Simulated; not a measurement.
# Optical response of CuCl

Nantokite (CuCl), space group F4̄3m (No. 216); a = 5.406 Å. The response was computed with LDA, for independent particles, on a mesh of 12 × 12 × 12 k-points with the bands interpolated in between, with Gaussian lines of 0.17 eV full width.

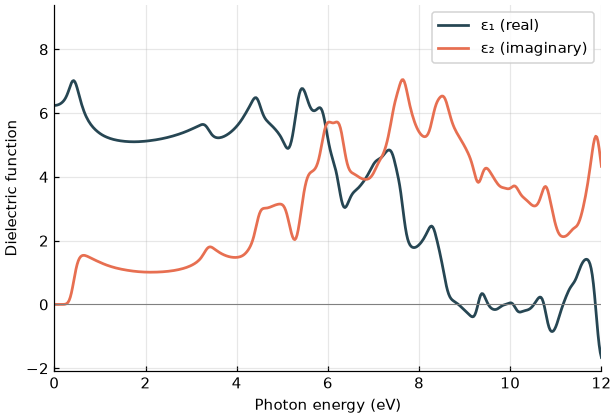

**What refractive index does the plot give for light well below the gap?** √6.24 = 2.50.

**At which photon energy is ε₂ largest?** At 7.7 eV.

Excitons are missing, so measured absorption is stronger near its onset. Local fields are left out too. LDA as a rule gives too small a gap, so direct absorption probably starts at a higher energy in the real crystal.

Measured cost: 12 s on 4 threads of Arm Neoverse V1, shared host (SCF, optical response and bands, LDA, CuCl, 2 atoms, k-mesh 7×7×7, cutoff 420 eV, dense mesh 12×12×12).
